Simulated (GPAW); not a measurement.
# Magnetic state of FeAs (Westerveldite) from several starts, part 2 of 3

Aim: find out whether FeAs (Westerveldite) carries moments, and which collinear order costs least.

GPAW 26.7.0; PBE; plane waves with GPAW's PAW setups, scalar-relativistic.

So far, largest spin moment in the augmentation sphere (μB): step 2 (order 1, typed as ferro ++++) 0.780.

The database entry behind the starting cell differs from later determinations by our own check (old inner coordinates), so it need not match the best structure at ambient conditions.

## Step 3: Order 2, typed as antiferro ++--

Reversing part of the moments tests the sign of the couplings between them.

The input, order2.py:

```python
import json
import numpy as np
from ase import Atoms
from ase.parallel import paropen, parprint
from gpaw import GPAW

atoms = Atoms(['Fe', 'Fe', 'Fe', 'Fe', 'As', 'As', 'As', 'As'],
    cell=[[5.439, 0.0, 0.0],
         [0.0, 3.373, 0.0],
         [0.0, 0.0, 6.028]],
    scaled_positions=[[0.99, 0.75, 0.19],
         [0.01, 0.25, 0.81],
         [0.51, 0.25, 0.69],
         [0.49, 0.75, 0.31],
         [0.8, 0.75, 0.58],
         [0.2, 0.25, 0.42],
         [0.7, 0.25, 0.08],
         [0.3, 0.75, 0.92]],
    pbc=True,
    magmoms=[2.8, 2.8, -2.8, -2.8, 0.0, 0.0, 0.0, 0.0])
atoms.calc = GPAW(mode={'name': 'pw', 'ecut': 550},
    xc='PBE',
    kpts={'size': (6, 10, 6), 'gamma': True},
    occupations={'name': 'fermi-dirac', 'width': 0.05},
    convergence={'density': 1e-05, 'energy': 1e-05},
    maxiter=200,
    symmetry={'tolerance': 1e-4},
    txt='order2.txt')
e = atoms.get_potential_energy(force_consistent=True)
res = {'free_energy': e, 'energy_sigma0': atoms.get_potential_energy(), 'fermi_energy': atoms.calc.get_fermi_level()}
res['moments'] = atoms.get_magnetic_moments().tolist()
res['total'] = atoms.get_magnetic_moment()
parprint('site moments (muB):', np.round(res['moments'], 3))
parprint(f"total moment: {res['total']:.3f} muB")
parprint(f'free energy: {e:.6f} eV')
atoms.calc.write('order2.gpw')
with paropen('results.json', 'w') as f:
    json.dump(res, f)
```

Run with:

```
$ OMP_NUM_THREADS=1 mpirun -n 4 gpaw python order2.py > order2.log
```

Numbers of over 12 decimals in the logs are rounded to 6 here.

The program printed:

```text
site moments (muB): [ 1.042  1.042 -1.042 -1.042  0.004  0.004 -0.004 -0.004]
total moment: -0.000 muB
free energy: -56.225459 eV

--- order2.txt ---
Input parameters:
  mode=PW(ecut=550),
  convergence={'density': 1e-05, 'energy': 1e-05},
  kpts=MonkhorstPack(size=(6, 10, 6), gamma=True),
  maxiter=200,
  occupations=Occupations(name='fermi-dirac', width=0.05),
  symmetry=Symmetry(tolerance=0.0001),
  xc=XC(name='PBE')

Diagonalizing LCAO Hamiltonian
Converting LCAO to pw mode
   .------------.
  /|  As        |
 * |            |
 |Fe         As |
 | |    Fe      |
 | |     Fe     |
 | |As         Fe
 | .------------.
 |/        As  /
 *------------*

Atoms  # Å, Bohr magnetons
|   | symbol |        x |        y |        z |    initial magnetic moments |
|---|--------|----------|----------|----------|-----------------------------|
| 0 |     Fe | 5.384610 | 2.529750 | 1.145320 | ( 0.0000,  0.0000,  2.8000) |
| 1 |     Fe | 0.054390 | 0.843250 | 4.882680 | ( 0.0000,  0.0000,  2.8000) |
| 2 |     Fe | 2.773890 | 0.843250 | 4.159320 | ( 0.0000,  0.0000, -2.8000) |
| 3 |     Fe | 2.665110 | 2.529750 | 1.868680 | ( 0.0000,  0.0000, -2.8000) |
| 4 |     As | 4.351200 | 2.529750 | 3.496240 | ( 0.0000,  0.0000,  0.0000) |
| 5 |     As | 1.087800 | 0.843250 | 2.531760 | ( 0.0000,  0.0000,  0.0000) |
| 6 |     As | 3.807300 | 0.843250 | 0.482240 | ( 0.0000,  0.0000,  0.0000) |
| 7 |     As | 1.631700 | 2.529750 | 5.545760 | ( 0.0000,  0.0000,  0.0000) |

Unit cell  # Å
| periodic |        x |        y |        z |  lengths |    angles |
|----------|----------|----------|----------|----------|-----------|
|      yes | 5.439000 | 0.000000 | 0.000000 | 5.439000 | 90.000000 |
|      yes | 0.000000 | 3.373000 | 0.000000 | 3.373000 | 90.000000 |
|      yes | 0.000000 | 0.000000 | 6.028000 | 6.028000 | 90.000000 |

Number of symmetries: 2

BZ-sampling:
  Number of BZ points: 360
  Number of IBZ points: 184

  Monkhorst-Pack size: [6, 10, 6]
  Monkhorst-Pack shift: [0.083333, 0.05, 0.083333]

Plane wave coefficients: 3259
Cutoff: 550.0 eV

Spin-components: 2 (collinear spins)
Bands:           36
Projectors:      44
Spin-degeneracy: 1
Datatype:        complex128

Parallelization:
  kpt:    4
  domain: 1
  band:   1

Density:
  Valence electrons: 52.0
  Components: 2
  Grid points: [30 20 35]
  Charge: 0.0  # |e|

Potential:
  Grid points: [30 20 35]

[... setups left out ...]
Reference energy: -384489.712800  # eV

eigensolver:
  PPCG
  Converge bands: occupied
  niter=2

density mixing:
  MSR1-Mixer
  Pratt-step length: 0.05
  Maximum mixing coefficient: 0.75
  Old densities: 10
  SVD Regularization: 0.005
  Good broyden scale: 1.0
  Trust region scale: 1.0
  Backstep threshold: 4.0
  History deletion threshold: 6.0
  Fourier metric: weight=20.0, sigma=0.015

occupation numbers:
  Fermi-Dirac:
    width: 0.0500  # eV

poisson solver:
  ecut: 4400.0  # eV

xc functional:
  name: PBE with 2 nearest neighbor stencil

convergence criteria:
- Maximum integral of absolute [dens]ity change: 1e-05 electrons / valence electron
- Maximum [total energy] change in last 3 cyles: 1e-05 eV / valence electron
- Maximum integral of absolute [eigenst]ate change: 4e-08 eV^2 / valence electron
maximum number of iterations: 200

SCF iterations
|iter     |      energy | eigst |  dens |  magmom |
|---------|-------------|-------|-------|---------|
|iter:   1|  -56.492944 | +0.46 |       |  -0.0000|
|iter:   2|  -55.873761 | -1.13 | -0.75 |  -0.0000|
|iter:   3|  -55.576054 | -1.36 | -0.84 |  +0.0000|
|iter:   4|  -55.821009 | -1.90 | -1.04 |  -0.0003|
|iter:   5|  -56.078117 | -2.06 | -1.34 |  +0.0056|
|iter:   6|  -57.125587 | -1.45 | -1.52 |  -0.0319|
|iter:   7|  -92.747495 | +0.22 | -0.97 |  +0.2857|
|iter:   8|  -56.043446 | +0.19 | -0.33 |  +0.0010|
|iter:   9|  -56.158795 | -1.69 | -1.65 |  +0.0087|
|iter:  10|  -56.148599 | -2.50 | -1.58 |  -0.1784|
|iter:  11|  -56.326931 | -2.03 | -1.58 |  -0.0771|
|iter:  12|  -56.205191 | -1.99 | -1.33 |  -0.1819|
|iter:  13|  -56.202329 | -2.32 | -1.61 |  -0.1263|
|iter:  14|  -56.205756 | -2.79 | -1.89 |  -0.1447|
|iter:  15|  -56.207708 | -3.82 | -2.15 |  -0.1123|
|iter:  16|  -56.232408 | -2.90 | -2.20 |  -0.0764|
|iter:  17|  -56.209040 | -3.12 | -1.83 |  -0.0433|
|iter:  18|  -56.208957 | -4.23 | -2.65 |  -0.0050|
|iter:  19|  -56.208954c| -5.05 | -3.04 |  -0.0025|
|iter:  20|  -56.208996c| -5.42 | -3.27 |  +0.0002|
|iter:  21|  -56.209039c| -6.27 | -3.70 |  -0.0002|
|iter:  22|  -56.209062c| -7.05 | -4.15 |  -0.0001|
|iter:  23|  -56.209072c| -7.62c| -4.51 |  -0.0002|
|iter:  24|  -56.209073c| -8.10c| -4.83 |  -0.0001|
|iter:  25|  -56.209074c| -8.07c| -5.09c|  -0.0000|

Converged in 25 steps
Energy contributions relative to reference atoms: (reference = -384489.712800)

Energy contributions:
  Kinetic:          77.516794
  Coulomb:         -65.465798
  Zero:              0.239600
  External:          0.000000
  Xc:              -68.483285
  Entropy:          -0.032770
  Spinorbit:         0.000000
  ----------------------------
  Free energy:     -56.225459
  Extrapolated:    -56.209074

dipole moment: (-0.000132, -0.000082, -0.000147)  # |e|*Ang

Total magnetic moment: (0.000000, 0.000000, -0.000031)

Local magnetic moments
|        x |        y |         z |
|----------|----------|-----------|
| 0.000000 | 0.000000 |  1.041551 |  # Fe   0
| 0.000000 | 0.000000 |  1.041551 |  # Fe   1
| 0.000000 | 0.000000 | -1.041578 |  # Fe   2
| 0.000000 | 0.000000 | -1.041578 |  # Fe   3
| 0.000000 | 0.000000 |  0.003921 |  # As   4
| 0.000000 | 0.000000 |  0.003921 |  # As   5
| 0.000000 | 0.000000 | -0.003918 |  # As   6
| 0.000000 | 0.000000 | -0.003918 |  # As   7

Fermi level: 10.192
Eigenvalues  # (at kpt = [0.000, 0.000, 0.000])
| band index |      eig [eV] | occ [0-1] |      eig [eV] | occ [0-1] |
|------------|---------------|-----------|---------------|-----------|
|          0 |        -4.331 |     1.000 |        -4.331 |     1.000 |
|        ... |               |           |               |           |
|         19 |         8.892 |     1.000 |         8.892 |     1.000 |
|         20 |         9.044 |     1.000 |         9.044 |     1.000 |
|         21 |         9.126 |     1.000 |         9.126 |     1.000 |
|         22 |         9.386 |     1.000 |         9.386 |     1.000 |
|         23 |         9.425 |     1.000 |         9.425 |     1.000 |
|         24 |         9.777 |     1.000 |         9.777 |     1.000 |
|         25 |         9.922 |     0.995 |         9.922 |     0.996 |
|         26 |        10.150 |     0.702 |        10.150 |     0.702 |
|         27 |        10.445 |     0.006 |        10.445 |     0.006 |
|         28 |        10.993 |     0.000 |        10.993 |     0.000 |
|         29 |        11.587 |     0.000 |        11.587 |     0.000 |
|         30 |        12.716 |     0.000 |        12.716 |     0.000 |
|         31 |        12.868 |     0.000 |        12.868 |     0.000 |
|         32 |        13.067 |     0.000 |        13.067 |     0.000 |
|         33 |        13.517 |     0.000 |        13.517 |     0.000 |
|         34 |        13.699 |     0.000 |        13.699 |     0.000 |
|         35 |        15.003 |     0.000 |        15.003 |     0.000 |

No gap
No difference between direct/indirect transitions
```

Spin moment in the augmentation sphere by atom:

```
atom  spin moment in the augmentation sphere (μB)
 Fe1                                         1.04
 Fe2                                         1.04
 Fe3                                        -1.04
 Fe4                                        -1.04
 As5                                         0.00
 As6                                         0.00
 As7                                         0.00
 As8                                         0.00
```

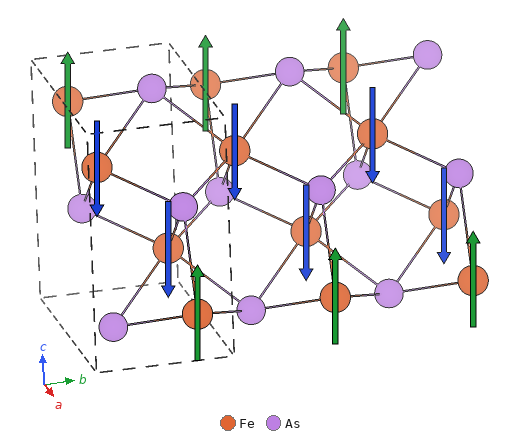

Spin moment in the augmentation sphere as arrows, the longest 1.04 μB. Up and down stand for the sign. Arrows give size and sign along the axis of quantisation, drawn up and down the page. The two directions have two colours. 1×3×1 cells are drawn.

Read from the output:

```yaml
magnetization: 0 μB
final_state: antiferromagnetic
```

It lies 20.1 meV a seeded atom under the first start, and its largest moment is 1.04 μB against 0.780 μB.

## Step 4: Order 3, typed as antiferro +-+-

An opposed order shows whether the pairs that it reverses prefer unlike signs.

order3.py is the script of step 3 with these lines changed:

```diff
@@ -19,3 +19,3 @@
     pbc=True,
-    magmoms=[2.8, 2.8, -2.8, -2.8, 0.0, 0.0, 0.0, 0.0])
+    magmoms=[2.8, -2.8, 2.8, -2.8, 0.0, 0.0, 0.0, 0.0])
 atoms.calc = GPAW(mode={'name': 'pw', 'ecut': 550},
@@ -27,3 +27,3 @@
     symmetry={'tolerance': 1e-4},
-    txt='order2.txt')
+    txt='order3.txt')
 e = atoms.get_potential_energy(force_consistent=True)
@@ -35,3 +35,3 @@
 parprint(f'free energy: {e:.6f} eV')
-atoms.calc.write('order2.gpw')
+atoms.calc.write('order3.gpw')
 with paropen('results.json', 'w') as f:
```

Run with:

```
$ OMP_NUM_THREADS=1 mpirun -n 4 gpaw python order3.py > order3.log
```

The program printed:

```text
site moments (muB): [ 1.269 -1.269  1.269 -1.269 -0.005  0.005 -0.005  0.005]
total moment: 0.000 muB
free energy: -56.274550 eV

--- order3.txt ---
Input parameters:
  mode=PW(ecut=550),
  convergence={'density': 1e-05, 'energy': 1e-05},
  kpts=MonkhorstPack(size=(6, 10, 6), gamma=True),
  maxiter=200,
  occupations=Occupations(name='fermi-dirac', width=0.05),
  symmetry=Symmetry(tolerance=0.0001),
  xc=XC(name='PBE')
[...]
|         21 |         9.442 |     1.000 |         9.442 |     1.000 |
|         22 |         9.496 |     1.000 |         9.496 |     1.000 |
[...]
|         32 |        13.051 |     0.000 |        13.051 |     0.000 |
|         33 |        13.559 |     0.000 |        13.559 |     0.000 |
|         34 |        13.710 |     0.000 |        13.710 |     0.000 |
|         35 |        15.029 |     0.000 |        15.029 |     0.000 |

No gap
No difference between direct/indirect transitions

[key lines of the parts left out:]
Free energy:     -56.274550
Converged in 22 steps
dipole moment: (-0.000129, -0.000084, -0.000152)  # |e|*Ang
Fermi level: 10.103
```

Spin moment in the augmentation sphere by atom:

```
atom  spin moment in the augmentation sphere (μB)
 Fe1                                         1.27
 Fe2                                        -1.27
 Fe3                                         1.27
 Fe4                                        -1.27
 As5                                         0.00
 As6                                         0.00
 As7                                         0.00
 As8                                         0.00
```

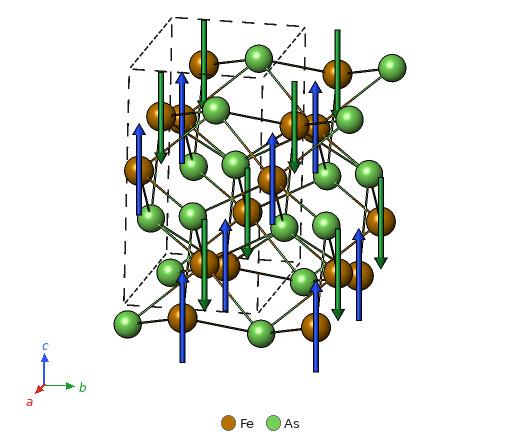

Spin moment in the augmentation sphere as arrows, the longest 1.27 μB. Up and down stand for the sign. Arrows give size and sign along the axis of quantisation, drawn up and down the page. The two directions have two colours. 2×2×1 cells are drawn.

Numbers from this step:

```
magnetization : 0 μB
final state   : antiferromagnetic
```

It lies 32.4 meV a seeded atom under the first start, and its largest moment is 1.27 μB against 0.780 μB.

## Step 5: Run 4 (antiferro +--+)

An opposed order shows whether the pairs that it reverses prefer unlike signs.

order4.py is the script of step 4 with these lines changed:

```diff
@@ -19,3 +19,3 @@
     pbc=True,
-    magmoms=[2.8, -2.8, 2.8, -2.8, 0.0, 0.0, 0.0, 0.0])
+    magmoms=[2.8, -2.8, -2.8, 2.8, 0.0, 0.0, 0.0, 0.0])
 atoms.calc = GPAW(mode={'name': 'pw', 'ecut': 550},
@@ -27,3 +27,3 @@
     symmetry={'tolerance': 1e-4},
-    txt='order3.txt')
+    txt='order4.txt')
 e = atoms.get_potential_energy(force_consistent=True)
@@ -35,3 +35,3 @@
 parprint(f'free energy: {e:.6f} eV')
-atoms.calc.write('order3.gpw')
+atoms.calc.write('order4.gpw')
 with paropen('results.json', 'w') as f:
```

Run with:

```
$ OMP_NUM_THREADS=1 mpirun -n 4 gpaw python order4.py > order4.log
```

The program printed:

```text
site moments (muB): [ 1.088 -1.088 -1.088  1.088  0.002 -0.002 -0.002  0.002]
total moment: -0.000 muB
free energy: -56.244995 eV

--- order4.txt ---
Input parameters:
  mode=PW(ecut=550),
  convergence={'density': 1e-05, 'energy': 1e-05},
  kpts=MonkhorstPack(size=(6, 10, 6), gamma=True),
  maxiter=200,
  occupations=Occupations(name='fermi-dirac', width=0.05),
  symmetry=Symmetry(tolerance=0.0001),
[...]
|         21 |         9.194 |     1.000 |         9.194 |     1.000 |
|         22 |         9.515 |     1.000 |         9.515 |     1.000 |
[...]
|         32 |        13.063 |     0.000 |        13.063 |     0.000 |
|         33 |        13.523 |     0.000 |        13.523 |     0.000 |
|         34 |        13.705 |     0.000 |        13.705 |     0.000 |
|         35 |        15.017 |     0.000 |        15.017 |     0.000 |

No gap
No difference between direct/indirect transitions

[key lines of the parts left out:]
Free energy:     -56.244995
Converged in 30 steps
dipole moment: (-0.000135, -0.000083, -0.000146)  # |e|*Ang
Fermi level: 10.084
```

Numbers from this step:

| Item | Value |
| --- | --- |
| magnetization | 0 μB |
| final state | antiferromagnetic |
| largest moment | 1.088 μB |

It lies 25.0 meV a seeded atom under the first start, and its largest moment is 1.09 μB against 0.780 μB.

(Continued in part 3 of 3.)

[Logs and program files are shortened in this print: banners, set-up blocks, solver, clock and traceback lines can be left out without a mark of their own.]

[Logs are printed without paths, hosts, clocks, repeated set-up lines and the standing remarks that a program may print on its own settings, such as how far it seeks lower states.]

[Hosts, paths, dates, database ids (printed as entryN), source tags and the programs' standing remarks are cut or masked in the printed files.]

[Where a cell is said to come from a database of computed structures, the database is the Materials Project.]
